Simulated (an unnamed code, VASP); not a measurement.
# Cross-check of Bi between VASP and the unnamed code, part 2 of 2

Aim: how closely do two programs agree when they are given the same cell, functional and k mesh?

VASP 6.6.1 and the unnamed code.

So far: Starting point; VASP: single point, PBE.

**3. The unnamed code: single point, PBE**

Level of this step: the unnamed code beside VASP: Kohn-Sham DFT, plane waves, PBE (unnamed code).

The unnamed code runs on its default PAW (the set named soft_2) files.

The same cell, functional, mesh and smearing now go to the unnamed code, which takes its cutoff from its data sets.

The input, input.yaml:

```yaml
crystal:
  lattice:
    - [9.4916425099, 0.0, 0.0]
    - [0.3912303335, 6.5601728912, 0.0]
    - [0.0, 0.0, 24.5259993567]
  atoms:
    - { symbol: Bi, position: [0.01611, 0.26611, 0.31476801] }
    - { symbol: Bi, position: [0.51611, 0.26611, 0.31476801] }
    - { symbol: Bi, position: [0.98389, 0.73389, 0.31476801] }
    - { symbol: Bi, position: [0.48389, 0.73389, 0.31476801] }
    - { symbol: Bi, position: [0.7392153336, 0.7562685148, 0.4041094507] }
    - { symbol: Bi, position: [0.2392153336, 0.7562685148, 0.4041094507] }
    - { symbol: Bi, position: [0.7607846664, 0.2437314852, 0.4041094507] }
    - { symbol: Bi, position: [0.2607846664, 0.2437314852, 0.4041094507] }
    - { symbol: Bi, position: [0.5079145975, 0.2810473432, 0.4961054431] }
    - { symbol: Bi, position: [0.0079145975, 0.2810473432, 0.4961054431] }
    - { symbol: Bi, position: [0.4920854025, 0.7189526568, 0.4961054431] }
    - { symbol: Bi, position: [0.9920854025, 0.7189526568, 0.4961054431] }
hamiltonian:
  xc: pbe
  pseudopotentials: { kind: paw }
kpoints:
  mp_grid: { grid: [2, 3, 1] }
scf:
  occupations: { method: methfessel_paxton, width: 0.1 }
  n_extra_bands: 7
efield:
  axis: 3
  dipole_correction: true
  ramp_width: 0.04
output:
  forces: true
  eigenvalues: true
```

Command:

```console
$ dft run input.yaml --threads 4 --pin off --max-ram 9216MiB --backend cpu --events-out ev --progress --plain --runs-dir out
```

Numbers of over 12 decimals in the logs are rounded to 6 here.

Output:

```text
scf.n_extra_bands = 7 over 90 filled bands (N_el = 180.0): the run solves 97 bands
Engine: dft, aarch64-unknown-linux-gnu
Pseudopotentials: kind: paw
Pseudopotential: Bi, paw, valence charge 15, recommended cutoff 420 eV (normal), Bi.paw
Functional definition: PBE
  parameter kappa = 0.804
  parameter beta = 0.066725
  exchange = pbe_x(kappa = kappa, mu = beta*pi^2/3)
  correlation = pbe_c(beta = beta)
Crystal: 12 atoms, lattice volume = 1527.156 Å³
Basis set: ecut = 420 eV, 29805 PW (Γ), exchange–correlation on 128×90×360 points (8 copies of the dense FFT grid, shifted against one another)
Bands: 97, of which v1, the nominal top of the filled ones, is band 90 counted from 1 (89 counted from 0)
Symmetry: 4 space group operations
Space group: P2 (ITA 3), of the structure as read, at distance tolerance 1.2e-4 Å
k-points: 4 of 6
Non-local potential: Bi, projectors of the file, l = 0: 2, l = 1: 2, l = 2: 2, l = 3: 2
PAW form: soft (Blöchl's): semilocal exchange-correlation on the pseudo side does not see the compensation charge
PAW one-centre angular grid: Bi, 590 points (default); XC on 64 Gauss nodes
Initial density: superposition of atomic densities (neutral atoms: chi_scale 0, normalization atom), corrected by the library's trained network
Initial wavefunctions: pseudopotential atomic-orbital guess
Functional: x = pbe(κ = 0.804, μ = 0.219515), c = pbe(β = 0.066725)
SCF iter   1: F=—  HF=-148755.544647 eV  |F-HF|=—  |Δ(HF+E_count)|=         —  Δρ=1.32e-3  dr2=1.00e-1  ethr=1.77e-3  p=0.009 e·Å  D=1.02e-3 V/Å  ΔV_dip=-0.02 eV  dr2_dipole=4.43e-5  V_vac-E_F(+/−)=4.38/4.40 eV  ⟨swp⟩=8.0  Hψ=1598  notcnv=0
efield: sawtooth ramp at fractional position 0.8854 (placed from the atoms, in the widest stretch of the axis that holds none; the zero of the levels goes with the place), width 0.0400; the density the first Hamiltonian is built on has a dipole p = 0.009 e·Å; the dipole correction subtracts the counter field D = 1.02e-3 V/Å, which shifts the + side's vacuum level by -0.02 eV against the − side's; the planar-averaged density in the ramp window peaks in size at 2.1e-6 e/Å³
preconditioner: auto → Resta (q_TF=auto, 1.910 Å⁻¹)  ε∞=2.4  [insulator: Δε(μ)=0.294 eV  Ē_g=6.229 eV  σ=0.100 eV  W_gap=1.06  n_scr=168 (ndim 8)  ℏωp=7.4 eV  f_vac=0.656  D(μ)=-0.97/eV (n_scr^D=0)  ε∞_Penn≈2.4  vacuum switching on, ρ_ref=2.8e-3 e/Å³]
SCF iter   2: F=—  HF=-148755.530216 eV  |F-HF|=—  |Δ(HF+E_count)|=   1.44e-2  S|Δr|=    0.00e0  Δρ=6.74e-4  dr2=1.21e-2  ethr=5.57e-5  p=0.001 e·Å  D=1.21e-4 V/Å  ΔV_dip=-0.00 eV  dr2_dipole=2.14e-4  V_vac-E_F(+/−)=4.28/4.28 eV  ⟨swp⟩=3.0  Hψ=898  notcnv=0  defer=1
SCF iter   3: F=—  HF=-148755.532193 eV  |F-HF|=—  |Δ(HF+E_count)|=   1.98e-3  S|Δr|=    0.00e0  Δρ=3.57e-4  dr2=2.08e-2  ethr=6.72e-6  p=0.016 e·Å  D=1.95e-3 V/Å  ΔV_dip=-0.05 eV  dr2_dipole=6.33e-3  V_vac-E_F(+/−)=4.23/4.27 eV  ⟨swp⟩=3.0  Hψ=718  notcnv=0  defer=1
SCF iter   4: F=—  HF=-148755.534663 eV  |F-HF|=—  |Δ(HF+E_count)|=   2.47e-3  S|Δr|=    0.00e0  Δρ=3.89e-4  dr2=5.06e-2  ethr=6.72e-6  p=-0.029 e·Å  D=-3.39e-3 V/Å  ΔV_dip=0.08 eV  dr2_dipole=1.69e-2  V_vac-E_F(+/−)=4.28/4.19 eV  ⟨swp⟩=2.0  Hψ=451  notcnv=0  defer=1  recentre
SCF iter   5: F=—  HF=-148755.531453 eV  |F-HF|=—  |Δ(HF+E_count)|=   3.21e-3  S|Δr|=    0.00e0  Δρ=9.19e-5  dr2=3.79e-4  ethr=6.72e-6  p=-0.001 e·Å  D=-9.23e-5 V/Å  ΔV_dip=0.00 eV  dr2_dipole=6.72e-5  V_vac-E_F(+/−)=4.22/4.21 eV  ⟨swp⟩=2.0  Hψ=442  notcnv=0  defer=1
SCF iter   6: F=—  HF=-148755.531548 eV  |F-HF|=—  |Δ(HF+E_count)|=   9.54e-5  S|Δr|=    0.00e0  Δρ=3.61e-5  dr2=3.04e-5  ethr=2.10e-7  p=-0.003 e·Å  D=-3.44e-4 V/Å  ΔV_dip=0.01 eV  dr2_dipole=1.23e-7  V_vac-E_F(+/−)=4.21/4.20 eV  ⟨swp⟩=2.0  Hψ=486  notcnv=0  defer=1
SCF iter   7: F=—  HF=-148755.531988 eV  |F-HF|=—  |Δ(HF+E_count)|=   4.40e-4  S|Δr|=    0.00e0  Δρ=8.83e-6  dr2=1.95e-6  ethr=1.69e-8  p=-0.003 e·Å  D=-3.64e-4 V/Å  ΔV_dip=0.01 eV  dr2_dipole=1.34e-8  V_vac-E_F(+/−)=4.21/4.20 eV  ⟨swp⟩=2.0  Hψ=503  notcnv=0  defer=2
SCF iter   8: F=—  HF=-148755.531991 eV  |F-HF|=—  |Δ(HF+E_count)|=   2.90e-6  S|Δr|=    0.00e0  Δρ=2.56e-6  dr2=1.22e-7  ethr=1.09e-9  p=-0.003 e·Å  D=-3.71e-4 V/Å  ΔV_dip=0.01 eV  dr2_dipole=5.81e-9  V_vac-E_F(+/−)=4.21/4.20 eV  ⟨swp⟩=2.0  Hψ=505  notcnv=0  defer=2
SCF iter   9: F=-148755.531991 eV  HF=-148755.531991 eV  |F-HF|=9.72e-9  |Δ(HF+E_count)|=   2.49e-7  S|Δr|=    0.00e0  Δρ=5.90e-7  dr2=7.38e-9  ethr=5.56e-11  p=-0.003 e·Å  D=-3.69e-4 V/Å  ΔV_dip=0.01 eV  dr2_dipole=8.35e-12  V_vac-E_F(+/−)=4.21/4.20 eV  ⟨swp⟩=13.0  Hψ=1828  notcnv=0
SCF 1 converged in 9 iterations: F = -148755.531991 eV  dr2 = 7.38e-9
  greatest PAW one-centre occupation: 0.988 electrons in one spin orbital (limit 2), on the Bi atom at site 7 (counted from 0), in its partial waves of l = 2
SCF converged after 9 iterations
Stability not checked: this state was not tested for a lower state beside it, because cold or Methfessel-Paxton smearing, or corrected tetrahedra, fill the levels in a way that the test cannot read (fill_not_monotonic; see scf.lower_state_search)
Free energy (F): -148755.531991 eV
Harris-Foulkes:  -148755.531991 eV  (|F-HF|=9.72e-9)
Internal energy: -148755.545660 eV  (E = F + TS)
E sigma→0 (E₀):  -148755.535408 eV
Entropy (-TS):   0.013668 eV (1.139 meV/atom)
Fermi energy:    -0.392194 eV
Step filling:    the computed levels leave a gap of 0.2632 eV = 2.6 smearing widths at the electron count; against every level under it full and every level over it empty, smearing changes F+E_penalty+E_count by +3.260 meV and its σ→0 estimate by -0.157 meV
Dipole field:    D = -0.000370 V/Å  (p = -0.003123 e·Å, saw-weighted, corrected)
Work function:   Φ+ = 4.2105 eV   Φ− = 4.2015 eV
Levels:          The Fermi level and band energies are counted from a zero that moves with the ramp; work functions are not
--- Per-component energies (eV) ---
  E_band       = -3084.837508
  E_kinetic    = 3618.250056
  E_local      = -123550.442540  (includes V_loc(G=0)·N_el)
  E_nonlocal   = 6712.860492
  E_hartree    = 57643.111291
  E_xc         = -1805.194892
  E_vxc        = -1717.164678  (∫ρ·V_xc dr)
  E_paw        = -127959.247659  (= ΣΔE_a)
  E_vpaw       = -3434.563225  (= ΣTr[D̂ρ^β])
  E_aug_tail   = -0.005215  (compensation charges beyond the density's cutoff)
  E_efield     = 0.000001  (sawtooth field / dipole correction)
  E_vefield    = -0.000722  (∫n·V_field dr)
  E_ewald      = 36585.122807
  E_smearing   = 0.013668  (= −TS)
  E_closure    = 0.000000  (closes the sum)
  Σ components = -148755.531991   (vs F -148755.531991, Δ=0.00e0)
--- Forces (eV/Å), atoms counted from 1 ---
  atom   1  Bi    -0.29224727     0.61431503    -0.01883207
  atom   2  Bi    -0.29224727     0.61431503    -0.01883207
  atom   3  Bi     0.29224727    -0.61431503    -0.01883207
  atom   4  Bi     0.29224727    -0.61431503    -0.01883207
  atom   5  Bi     0.00520049     0.02601103     0.01394045
  atom   6  Bi     0.00520049     0.02601103     0.01394045
  atom   7  Bi    -0.00520049    -0.02601103     0.01394045
  atom   8  Bi    -0.00520049    -0.02601103     0.01394045
  atom   9  Bi    -0.02068861     0.02965945     0.00488707
  atom  10  Bi    -0.02068861     0.02965945     0.00488707
  atom  11  Bi     0.02068861    -0.02965945     0.00488707
  atom  12  Bi     0.02068861    -0.02965945     0.00488707
  max |Σ_I F_I| component: 1.82e-5 eV/Å
--- Band table (eV) ---
  k-point 0: bands = [... 86 lower, -1.1581, -1.1240, -0.9547, -0.7034, 0.2721, 0.3879, 0.4261, 0.8180, ... 3 higher]
  k-point 1: bands = [... 86 lower, -1.1884, -0.8665, -0.7029, -0.5596, -0.2455, -0.2376, 0.2950, 0.4105, ... 3 higher]
  k-point 2: bands = [... 86 lower, -1.4472, -1.4472, -0.9640, -0.9640, 0.5695, 0.5695, 0.8685, 0.8685, ... 3 higher]
  k-point 3: bands = [... 86 lower, -1.0301, -1.0106, -0.7138, -0.5087, -0.0306, 0.0189, 0.3465, 0.4456, ... 3 higher]
```

Wall time 13 s (4 threads of Arm Neoverse V2, shared host); peak memory 2.6 GiB.

Reading the cycles: dr2 is the Hartree energy of the density residual (eV), the measure of convergence; HF is the Harris–Foulkes estimate of the energy, which meets the free energy F at convergence.

**4. Comparison**

Known differences besides the PAW data sets themselves: the cutoff is 420 eV in the unnamed code and 400 eV in VASP (PREC = Normal, projectors in real space); VASP leaves aspherical gradient terms in its spheres out (LASPH is not set), the unnamed code keeps them. Total energies have different zeros and are not compared.

Compared:

```csv
quantity,unnamed code,VASP,difference
gap on the k mesh (eV),0.263,0.261,+0.002
```

Forces on 10 of the 12 atoms, picked by the larger force of the two programs (eV/Å; atoms numbered as in POSCAR):

```csv
atom,"unnamed code x, y, z","VASP x, y, z"
Bi1,"-0.292, 0.614, -0.019","-0.301, 0.607, -0.016"
Bi2,"-0.292, 0.614, -0.019","-0.301, 0.607, -0.016"
Bi3,"0.292, -0.614, -0.019","0.301, -0.607, -0.016"
Bi4,"0.292, -0.614, -0.019","0.301, -0.607, -0.016"
Bi6,"0.005, 0.026, 0.014","0.015, 0.019, 0.017"
Bi8,"-0.005, -0.026, 0.014","-0.015, -0.019, 0.017"
Bi9,"-0.021, 0.030, 0.005","-0.012, 0.012, -0.001"
Bi10,"-0.021, 0.030, 0.005","-0.012, 0.012, -0.001"
Bi11,"0.021, -0.030, 0.005","0.012, -0.012, -0.001"
Bi12,"0.021, -0.030, 0.005","0.012, -0.012, -0.001"
```

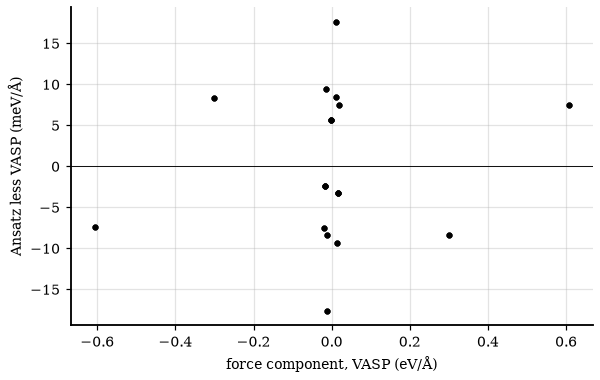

Difference of the force components against their size.

The forces differ by 8.8 meV/Å r.m.s., which is 3.9 % of the r.m.s. force of 0.23 eV/Å (both taken over all components).

**5. Summary of results**

* r.m.s. force difference (single point, PBE): 3.9 % of the r.m.s. force

What this shows: The r.m.s. force difference is 3.9 % of the r.m.s. force (single point, PBE), beyond the 3 % picked in this series as the mark of a large difference. Differences of this kind measure data sets and numerical settings, not the functional's error against experiment.

[Lines on the potential files, build, host, timing and source positions are cut from VASP's logs without a mark.]

[Logs are printed without paths, hosts, clocks, repeated set-up lines and the standing remarks that a program may print on its own settings, such as how far it seeks lower states.]

[Hosts, paths, dates, database ids (printed as entryN), source tags and the programs' standing remarks are cut or masked in the printed files.]
